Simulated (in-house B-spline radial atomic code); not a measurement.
**Se: ionisation energy by several methods**

Aim: the ionisation energy of Se by several methods, each as the difference of two self-consistent energies (Se and the next ion, [Ar] 3d10 4s2 4p3).

The numbers are computed with in-house B-spline radial atomic code version 1 (scalar-relativistic (X2C), several functionals, spin-polarised, exact exchange averaged over the configuration; spherical all-electron atom at the radial basis limit), except any that are marked as measured or tabulated.

**Experimental background.**

From NIST Atomic Spectra Database: ionisation energy of Se 9.75237 eV.

The results are compared with them further down.

**1. What is computed**

| Property | Result |
| --- | --- |
| element | selenium (Z = 34) |
| charge | 0 |
| electrons | 34 |
| configuration | [Ar] 3d10 4s2 4p4 |
| nucleus | Fermi, rms radius 4.140 fm |

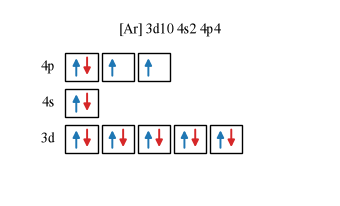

The shells outside the core, filled by Hund's rule for the drawing.

Where spins are not typed, each open shell is filled with up spins first.

**2. B97-1, a global hybrid**

The run's settings:

```ini
Z = 34
electrons = 34.0
configuration = [Ar] 3d10 4s2 4p4
hamiltonian = x2c
method = b97_1
spin_polarised = True
nucleus = fermi
rms_radius = 4.14
mass_number = 80
atomic_mass = 79.916521761
speed_of_light = 137.035999084
exact_exchange = averaged over the configuration
```

The run is started by

```
> python run_scf.py task.json out
```

task.json lists these runs, among others, and the program works through them in turn.

Main fields of the result record, rounded:

```text
{
  "status": "converged",
  "scf [iteration, energy, orbital gradient]": [
    [1, -2429.23492451, 0.389],
    [2, -2429.56062436, 0.0972],
    [3, -2429.76520629, 0.0159],
    [4, -2429.76665939, 0.0074],
    [5, -2429.76688076, 0.00119],
    [6, -2429.76688637, 0.000355],
    [7, -2429.76688867, 2.75e-05],
    [8, -2429.7668887, 9.44e-06],
    [9, -2429.7668887, 1.73e-06],
    [10, -2429.7668887, 1.39e-07]
  ],
  "energy [hartree]": {"total": -2429.7668887, "kinetic": 2487.54782308, "nuclear": -5866.93850046, "coulomb": 1038.04535992, "exact_exchange": -18.1917426314, "xc": -70.2298286124},
  "orbitals [hartree, bohr; first row names the columns]": [
    ["name", "occ", "eps", "<r>", "<r^2>", "<1/r>", "r_max"],
    ["1s up", 1.0, -460.89493, 0.043673, 0.0025799, 35.331, 0.028329],
    ["1s down", 1.0, -460.89051, 0.043673, 0.0025799, 35.331, 0.028329],
    ["2s up", 1.0, -59.716232, 0.19553, 0.045156, 7.7666, 0.16437],
    ["2s down", 1.0, -59.71352, 0.19553, 0.045153, 7.7666, 0.16437],
    ["2p up", 3.0, -52.488658, 0.17102, 0.035827, 7.4856, 0.13161],
    ["2p down", 3.0, -52.48374, 0.17103, 0.035828, 7.4853, 0.13162],
    ["3s up", 1.0, -8.1260367, 0.57351, 0.37876, 2.5122, 0.50246],
    ["3s down", 1.0, -8.1207699, 0.57354, 0.37873, 2.5115, 0.50256],
    ["3p up", 3.0, -5.8506335, 0.58923, 0.40738, 2.3399, 0.50086],
    ["3p down", 3.0, -5.8439331, 0.5893, 0.40735, 2.3391, 0.50104],
    ["3d up", 5.0, -2.0936927, 0.62999, 0.49646, 2.0319, 0.45299],
    ["3d down", 5.0, -2.0872344, 0.6277, 0.49151, 2.0355, 0.45297],
    ["4s up", 1.0, -0.72560942, 1.8029, 3.7286, 0.73202, 1.5236],
    ["4s down", 1.0, -0.63848325, 1.8123, 3.7927, 0.73361, 1.5093],
    ["4p up", 3.0, -0.29862591, 2.2552, 5.9692, 0.57997, 1.8077],
    ["4p down", 1.0, -0.2400462, 2.3784, 6.7368, 0.55688, 1.8231]
  ],
  "sum_r [bohr^k]": {"-1": 174.2681, "1": 25.23465, "2": 40.61767},
  "radius_at_0.001 [bohr]": 4.263,
  "radius_enclosing_fraction [bohr]": {"0.5": 0.4956, "0.9": 1.859, "0.99": 3.741},
  "slater [hartree]": {
    "F0(4s up,4s up)": 0.50066,
    "F0(4s up,4s down)": 0.49964,
    "F0(4s up,4p up)": 0.44314,
    "G1(4s up,4p up)": 0.28766,
    "F0(4s up,4p down)": 0.43013,
    "F0(4s down,4s down)": 0.49863,
    "F0(4s down,4p up)": 0.44224,
    "F0(4s down,4p down)": 0.42928,
    "G1(4s down,4p down)": 0.27138,
    "F0(4p up,4p up)": 0.4021,
    "F2(4p up,4p up)": 0.20749,
    "F0(4p up,4p down)": 0.39189,
    "F2(4p up,4p down)": 0.19987,
    "F0(4p down,4p down)": 0.38228,
    "F2(4p down,4p down)": 0.19311
  },
  "ionisation_energy [hartree]": 0.35368108
}
```

Run time: 1 s. Hardware: 1 thread, shared host.

The run also solves the next ion with the same method; the record keeps the difference, ionisation_energy. radius_at_0.001 is where the density falls to 0.001 electrons per bohr³.

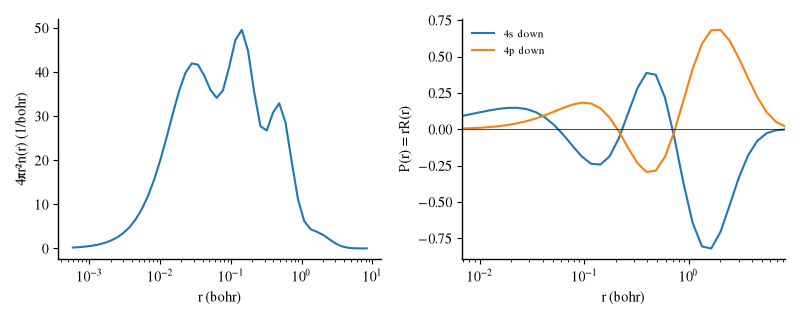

Radial density (left) and the radial functions of 4s down, 4p down (right).

On the record's full grid the radial density has clear maxima near r = 0.028, 0.14, 0.48 bohr.

**3. HSE06, a range-separated hybrid**

Changes to the settings of step 2:

```diff
@@ -4,3 +4,3 @@
 hamiltonian = x2c
-method = b97_1
+method = hse06
 spin_polarised = True
```

Result record:

```text
{
  "status": "converged",
  "iterations": 10,
  "energy [hartree]": {"total": -2429.60835426, "kinetic": 2487.54679578, "nuclear": -5866.74924648, "coulomb": 1037.85930882, "exact_exchange": -21.1461382506, "xc": -67.1190741281},
  "orbitals [hartree, bohr; first row names the columns]": [
    ["name", "occ", "eps", "<r>"],
    ["1s up", 1.0, -461.28428, 0.043668],
    ["1s down", 1.0, -461.27992, 0.043668],
    ["2s up", 1.0, -59.827937, 0.19544],
    ["2s down", 1.0, -59.82577, 0.19544],
    ["2p up", 3.0, -52.572183, 0.17098],
    ["2p down", 3.0, -52.567718, 0.17098],
    ["3s up", 1.0, -8.1805586, 0.5731],
    ["3s down", 1.0, -8.17339, 0.57308],
    ["3p up", 3.0, -5.8887703, 0.58902],
    ["3p down", 3.0, -5.8799574, 0.58908],
    ["3d up", 5.0, -2.1037577, 0.63036],
    ["3d down", 5.0, -2.0960515, 0.6283],
    ["4s up", 1.0, -0.72367192, 1.8067],
    ["4s down", 1.0, -0.63948714, 1.8026],
    ["4p up", 3.0, -0.2931091, 2.2701],
    ["4p down", 1.0, -0.23461395, 2.3326]
  ],
  "sum_r [bohr^k]": {"-1": 174.263, "1": 25.23004, "2": 40.56297},
  "ionisation_energy [hartree]": 0.352411867
}
```

Run time: 2.8 s. Hardware: 1 thread, shared host.

**4. M06-2X, a global hybrid**

Changes to the settings of step 3:

```diff
@@ -4,3 +4,3 @@
 hamiltonian = x2c
-method = hse06
+method = m062x
 spin_polarised = True
```

Result record:

```text
{
  "status": "converged",
  "warnings": ["states collapsed into the nucleus by a negative tau potential were left out of the aufbau"],
  "iterations": 11,
  "energy [hartree]": {"total": -2430.01786745, "kinetic": 2487.9821575, "nuclear": -5867.88827834, "coulomb": 1038.54899816, "exact_exchange": -46.7972665728, "xc": -41.8634781928},
  "orbitals [hartree, bohr; first row names the columns]": [
    ["name", "occ", "eps", "<r>"],
    ["1s up", 1.0, -463.43843, 0.043705],
    ["1s down", 1.0, -463.4314, 0.043704],
    ["2s up", 1.0, -60.507518, 0.19586],
    ["2s down", 1.0, -60.504289, 0.19586],
    ["2p up", 3.0, -53.297649, 0.17099],
    ["2p down", 3.0, -53.291927, 0.17101],
    ["3s up", 1.0, -8.4276572, 0.57451],
    ["3s down", 1.0, -8.420342, 0.57443],
    ["3p up", 3.0, -6.1493117, 0.58856],
    ["3p down", 3.0, -6.1397223, 0.58848],
    ["3d up", 5.0, -2.3093618, 0.62703],
    ["3d down", 5.0, -2.3020176, 0.62238],
    ["4s up", 1.0, -0.80412981, 1.816],
    ["4s down", 1.0, -0.68367296, 1.8539],
    ["4p up", 3.0, -0.34976724, 2.2593],
    ["4p down", 1.0, -0.29688052, 2.3924]
  ],
  "sum_r [bohr^k]": {"-1": 174.296, "1": 25.27254, "2": 40.83493},
  "ionisation_energy [hartree]": 0.345213662
}
```

Run time: 2.5 s. Hardware: 1 thread, shared host.

Meta-GGA runs start from a PBE run whose iterations are not counted.

**5. PBE0, a global hybrid**

Changes to the settings of step 4:

```diff
@@ -4,3 +4,3 @@
 hamiltonian = x2c
-method = m062x
+method = pbe0
 spin_polarised = True
```

Result record:

```text
{
  "status": "converged",
  "iterations": 10,
  "energy [hartree]": {"total": -2429.61272199, "kinetic": 2487.52692329, "nuclear": -5866.86840342, "coulomb": 1037.98910068, "exact_exchange": -21.657231603, "xc": -66.6031109384},
  "orbitals [hartree, bohr; first row names the columns]": [
    ["name", "occ", "eps", "<r>"],
    ["1s up", 1.0, -461.28902, 0.043671],
    ["1s down", 1.0, -461.28454, 0.043671],
    ["2s up", 1.0, -59.841825, 0.19547],
    ["2s down", 1.0, -59.839601, 0.19547],
    ["2p up", 3.0, -52.594037, 0.17098],
    ["2p down", 3.0, -52.589511, 0.17099],
    ["3s up", 1.0, -8.1926392, 0.57322],
    ["3s down", 1.0, -8.1859317, 0.57318],
    ["3p up", 3.0, -5.9038294, 0.58903],
    ["3p down", 3.0, -5.8954083, 0.58904],
    ["3d up", 5.0, -2.121227, 0.63014],
    ["3d down", 5.0, -2.113507, 0.6278],
    ["4s up", 1.0, -0.74026319, 1.8077],
    ["4s down", 1.0, -0.6519008, 1.8056],
    ["4p up", 3.0, -0.30905636, 2.2663],
    ["4p down", 1.0, -0.24807553, 2.3366]
  ],
  "sum_r [bohr^k]": {"-1": 174.2661, "1": 25.22345, "2": 40.53181},
  "ionisation_energy [hartree]": 0.34956066
}
```

Wall time 1.2 s (1 thread, shared host).

**6. ωB97X, a range-separated hybrid**

Changes to the settings of step 5:

```diff
@@ -4,3 +4,3 @@
 hamiltonian = x2c
-method = pbe0
+method = wb97x
 spin_polarised = True
```

Result record:

```text
{
  "status": "converged",
  "iterations": 12,
  "energy [hartree]": {"total": -2429.96543881, "kinetic": 2487.9862894, "nuclear": -5867.26205507, "coulomb": 1037.83529079, "exact_exchange": -18.241323188, "xc": -70.2836407443},
  "orbitals [hartree, bohr; first row names the columns]": [
    ["name", "occ", "eps", "<r>"],
    ["1s up", 1.0, -460.6507, 0.043668],
    ["1s down", 1.0, -460.64657, 0.043667],
    ["2s up", 1.0, -59.689805, 0.1955],
    ["2s down", 1.0, -59.687364, 0.19549],
    ["2p up", 3.0, -52.486406, 0.17098],
    ["2p down", 3.0, -52.481816, 0.17098],
    ["3s up", 1.0, -8.2046428, 0.57334],
    ["3s down", 1.0, -8.1993687, 0.57344],
    ["3p up", 3.0, -5.9378627, 0.58913],
    ["3p down", 3.0, -5.9316198, 0.5894],
    ["3d up", 5.0, -2.1934472, 0.63034],
    ["3d down", 5.0, -2.1877488, 0.6285],
    ["4s up", 1.0, -0.84651444, 1.821],
    ["4s down", 1.0, -0.7495443, 1.8173],
    ["4p up", 3.0, -0.39464434, 2.2468],
    ["4p down", 1.0, -0.34071577, 2.3744]
  ],
  "sum_r [bohr^k]": {"-1": 174.2785, "1": 25.23375, "2": 40.55494},
  "ionisation_energy [hartree]": 0.36481034
}
```

Wall time 4.6 s (1 thread, shared host).

**7. CAM-B3LYP, a range-separated hybrid**

Changes to the settings of step 6:

```diff
@@ -4,3 +4,3 @@
 hamiltonian = x2c
-method = wb97x
+method = camb3lyp
 spin_polarised = True
```

Result record:

```text
{
  "status": "converged",
  "iterations": 10,
  "energy [hartree]": {"total": -2430.05171375, "kinetic": 2488.03338997, "nuclear": -5867.34573741, "coulomb": 1037.90274387, "exact_exchange": -19.19483535, "xc": -69.4472748356},
  "orbitals [hartree, bohr; first row names the columns]": [
    ["name", "occ", "eps", "<r>"],
    ["1s up", 1.0, -460.93076, 0.043671],
    ["1s down", 1.0, -460.92632, 0.043671],
    ["2s up", 1.0, -59.736548, 0.19553],
    ["2s down", 1.0, -59.734262, 0.19553],
    ["2p up", 3.0, -52.53283, 0.17098],
    ["2p down", 3.0, -52.528415, 0.17098],
    ["3s up", 1.0, -8.1824568, 0.57366],
    ["3s down", 1.0, -8.175906, 0.5736],
    ["3p up", 3.0, -5.9140098, 0.58947],
    ["3p down", 3.0, -5.905986, 0.58946],
    ["3d up", 5.0, -2.1618262, 0.63095],
    ["3d down", 5.0, -2.1539288, 0.62866],
    ["4s up", 1.0, -0.80230519, 1.8104],
    ["4s down", 1.0, -0.71407866, 1.8051],
    ["4p up", 3.0, -0.35537779, 2.2652],
    ["4p down", 1.0, -0.30420477, 2.3471]
  ],
  "sum_r [bohr^k]": {"-1": 174.2804, "1": 25.24451, "2": 40.69873},
  "ionisation_energy [hartree]": 0.361321874
}
```

It took 4.1 s on 1 thread, shared host.

**8. All methods side by side**

| method | rung | total energy (hartree) | ΔSCF (eV) | −ε highest (eV) | ΔSCF less tabulated (eV) |
| --- | --- | --- | --- | --- | --- |
| B97-1 | global hybrid | -2429.7669 | 9.624 | 6.532 (4p down) | -0.128 |
| M06-2X | global hybrid | -2430.0179 | 9.394 | 8.079 (4p down) | -0.359 |
| PBE0 | global hybrid | -2429.6127 | 9.512 | 6.750 (4p down) | -0.240 |
| HSE06 | range-separated hybrid | -2429.6084 | 9.590 | 6.384 (4p down) | -0.163 |
| ωB97X | range-separated hybrid | -2429.9654 | 9.927 | 9.271 (4p down) | +0.175 |
| CAM-B3LYP | range-separated hybrid | -2430.0517 | 9.832 | 8.278 (4p down) | +0.080 |

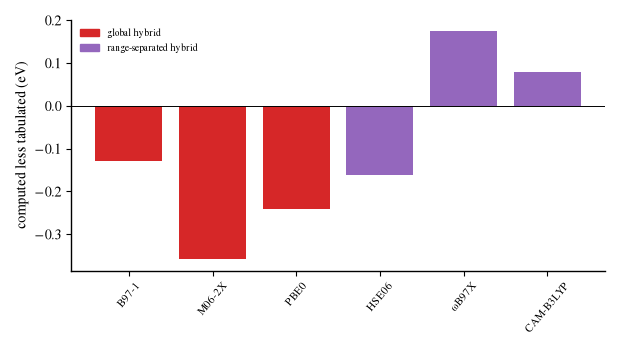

Error of each method against the tabulated value; one colour a rung.

Tables give 9.75237 ± 6e-06 eV (measured; NIST Atomic Spectra Database) for the ionisation energy. CAM-B3LYP misses by +0.080 eV, the least, and M06-2X by -0.359 eV (3.7 %), the most. Relativistic terms that these runs lack can be as large as the gaps between close methods, so the nearest may be so by luck. Spin-orbit coupling is left out. Open shells are averaged (over orientations, and over spins where the run is restricted), while tables refer to the lowest levels.

What each method cost (CPU seconds, one thread, shared host; runs marked * also made radial tables):

| method | CPU time | miss (eV) |
| --- | --- | --- |
| B97-1* | 1 s | -0.128 |
| PBE0 | 1.2 s | -0.240 |
| M06-2X | 2.5 s | -0.359 |
| HSE06 | 2.8 s | -0.163 |
| CAM-B3LYP | 4.1 s | +0.080 |
| ωB97X | 4.6 s | +0.175 |
